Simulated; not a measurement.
## Single-point calculation of C₉H₁₀

The run: single-point calculation of C₉H₁₀, SMILES c1ccc(C2CC2)cc1. Method and program: RKS PBE-D4/def2-TZVPP.

The geometry comes from this level: PBE0-D4/def2-TZVP. Figures and captions count atoms from 1; the log counts them from 0 in places.

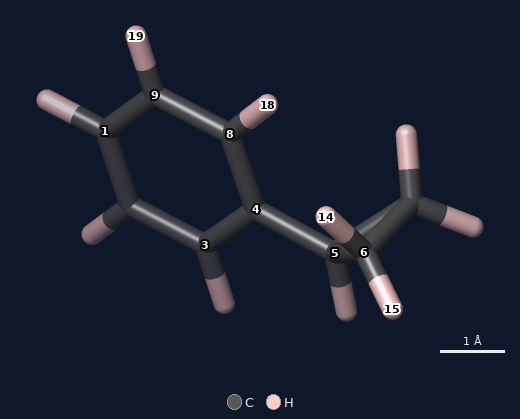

Fig. 1: The structure as given in the input (stick view, seen at a tilt; atoms are numbered from 1 in the order of the input).

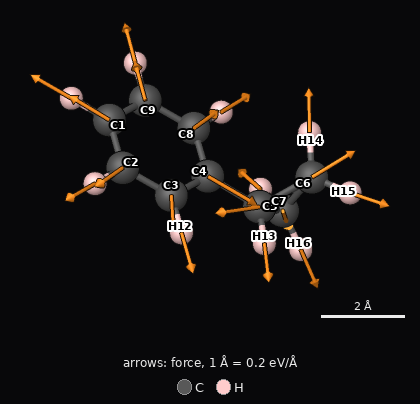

Fig. 2: Forces on the atoms as orange arrows (ball-and-stick view, seen at a tilt; atoms are numbered from 1 in the order of the input). The largest act on C4 (0.29 eV/Å); C5 (0.28 eV/Å); C6, C7 (0.26 eV/Å); H12, H18 (0.24 eV/Å), among others. The geometry is not a stationary point of this energy.

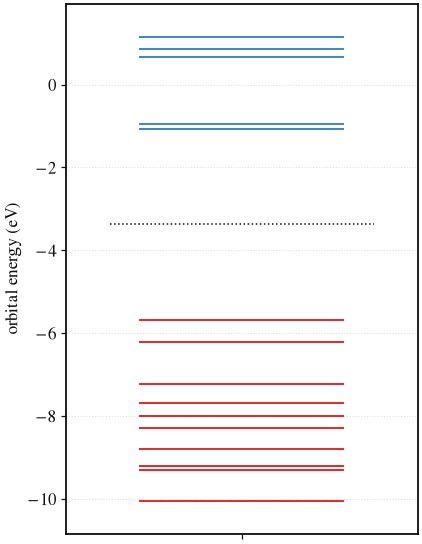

Fig. 3: Orbital energies near the frontier; the dotted line parts filled from empty levels, and levels within 0.02 eV of each other stand side by side. Highest filled −5.67 eV, lowest empty −1.07 eV, 4.60 eV apart.

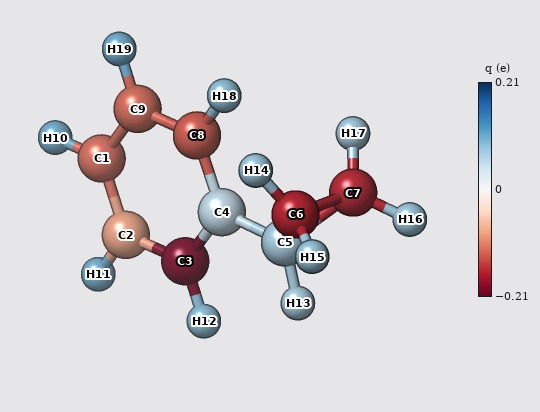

Fig. 4: Mulliken charges, as the colour of each atom (ball-and-stick view, seen at a tilt; atoms are numbered from 1 in the order of the input; Mulliken charges depend strongly on the basis). By element: C −0.20 to +0.07 and H +0.07 to +0.11 e.

The input and output of the run follow.

The input:
```yaml
crystal:
  periodic: [false, false, false]
  atoms:
    - {symbol: C, position_ang: [2.522767, -0.468837, 1.139463]}
    - {symbol: C, position_ang: [2.171688, -1.374900, 0.151376]}
    - {symbol: C, position_ang: [0.951178, -1.261930, -0.496447]}
    - {symbol: C, position_ang: [0.056145, -0.245209, -0.173914]}
    - {symbol: C, position_ang: [-1.237128, -0.155979, -0.886944]}
    - {symbol: C, position_ang: [-1.856377, 1.177068, -1.209418]}
    - {symbol: C, position_ang: [-2.484543, 0.301362, -0.180465]}
    - {symbol: C, position_ang: [0.421984, 0.659478, 0.822015]}
    - {symbol: C, position_ang: [1.640212, 0.549452, 1.471021]}
    - {symbol: H, position_ang: [3.475925, -0.553947, 1.648124]}
    - {symbol: H, position_ang: [2.850940, -2.175809, -0.118529]}
    - {symbol: H, position_ang: [0.683914, -1.975643, -1.269078]}
    - {symbol: H, position_ang: [-1.378438, -0.930622, -1.632489]}
    - {symbol: H, position_ang: [-1.322606, 2.058578, -0.875379]}
    - {symbol: H, position_ang: [-2.349693, 1.285621, -2.167194]}
    - {symbol: H, position_ang: [-3.413919, -0.198071, -0.423982]}
    - {symbol: H, position_ang: [-2.383104, 0.580671, 0.861286]}
    - {symbol: H, position_ang: [-0.251908, 1.463888, 1.098181]}
    - {symbol: H, position_ang: [1.902954, 1.264826, 2.242372]}
basis:
  gaussian: {orbitals: def2-TZVPP}
hamiltonian: {xc: pbe, dispersion: d4}
output: {forces: true, orbitals: {seedname: orbitals}}
```

Run as:
```bash
dft run in.yaml --threads 2 --pin off --events-out ev --progress --plain --max-ram 32768MiB --backend cuda --devices 0, --max-vram 18GiB
```

What the program printed:
```
Functional definition: PBE
  name "PBE"
  cite "Perdew, Burke & Ernzerhof, Phys. Rev. Lett. 77, 3865 (1996) doi:10.1103/PhysRevLett.77.3865"
  parent pbe
  parameter kappa = 0.804
  parameter beta = 0.06672455060314922
  exchange = pbe_x(kappa = kappa, mu = beta*pi^2/3)
  correlation = pbe_c(beta = beta)
2210 factors; their error is unknown
mean field evaluation 1: about -9463.0211 eV, gradient 9.6e1 eV
mean field evaluation 2: about -9423.3927 eV, gradient 1.6e2 eV
mean field evaluation 4: about -9484.9092 eV, gradient 2.2e1 eV
mean field evaluation 8: about -9486.1529 eV, gradient 3.1e-1 eV
mean field evaluation 16: about -9486.0834 eV, gradient 2.8e-2 eV
mean field -9486.08339651 eV, -348.6071349235 hartree, gradient 2.7e-5 eV, S^2 0.000000; 0 other end points of the search recorded, 0 dependent functions left out
the calculation of the forces begins
reference -9486.08344975 eV, -348.6071368799 hartree; 32, 32 occupied and 387, 387 virtual orbitals, 2210 factors
Total energy: -9486.60989607 eV, -348.6264834255 hartree
Atom 0 at     2.522767    -0.468837     1.139463 Å, force     0.209614    -0.012793     0.116799 eV/Å
Atom 1 at     2.171688    -1.374900     0.151376 Å, force     0.136582    -0.178191    -0.068587 eV/Å
Atom 2 at     0.951178    -1.261930    -0.496447 Å, force    -0.013883    -0.163872    -0.148586 eV/Å
Atom 3 at     0.056145    -0.245209    -0.173914 Å, force    -0.252345     0.020947    -0.135795 eV/Å
Atom 4 at    -1.237128    -0.155979    -0.886944 Å, force     0.221944    -0.170756    -0.009408 eV/Å
Atom 5 at    -1.856377     1.177068    -1.209418 Å, force    -0.041584     0.219601    -0.126732 eV/Å
Atom 6 at    -2.484543     0.301362    -0.180465 Å, force    -0.209279    -0.014539     0.148040 eV/Å
Atom 7 at     0.421984     0.659478     0.822015 Å, force    -0.123469     0.163995     0.064562 eV/Å
Atom 8 at     1.640212     0.549452     1.471021 Å, force     0.057496     0.154181     0.166847 eV/Å
Atom 9 at     3.475925    -0.553947     1.648124 Å, force     0.210587    -0.018626     0.112425 eV/Å
Atom 10 at     2.850940    -2.175809    -0.118529 Å, force     0.150804    -0.177393    -0.059401 eV/Å
Atom 11 at     0.683914    -1.975643    -1.269078 Å, force    -0.062686    -0.157155    -0.172520 eV/Å
Atom 12 at    -1.378438    -0.930622    -1.632489 Å, force    -0.026880    -0.170279    -0.161493 eV/Å
Atom 13 at    -1.322606     2.058578    -0.875379 Å, force     0.110950     0.185642     0.060022 eV/Å
Atom 14 at    -2.349693     1.285621    -2.167194 Å, force    -0.096849     0.034070    -0.200323 eV/Å
Atom 15 at    -3.413919    -0.198071    -0.423982 Å, force    -0.195958    -0.104136    -0.038089 eV/Å
Atom 16 at    -2.383104     0.580671     0.861286 Å, force     0.014580     0.050965     0.218051 eV/Å
Atom 17 at    -0.251908     1.463888     1.098181 Å, force    -0.147778     0.179862     0.063301 eV/Å
Atom 18 at     1.902954     1.264826     2.242372 Å, force     0.058154     0.158475     0.170886 eV/Å
Dipole moment:    -0.114929     0.014089    -0.058240 e Å
```

Results in brief:

| quantity | value |
| --- | --- |
| outcome | converged |
| total energy | −9486.6099 eV |
| mean-field energy | −9486.0834 eV |
| dispersion energy | −0.5264 eV |
| SCF solution under orbital rotations | stable |
| HOMO | −5.67 eV |
| LUMO | −1.07 eV |
| largest force (length of the vector) | 0.287 eV/Å |
| dipole moment | 0.62 D |
| hardware | 2 CPU threads and a GPU, shared host |
| wall time | 7.5 s (CPU time 8.2 s) |
| peak memory | 0.93 GiB |

Hardware: one NVIDIA H100 GPU, with 2 threads of AMD EPYC 7R13. The machine and GPU were shared, and the program was a development build.
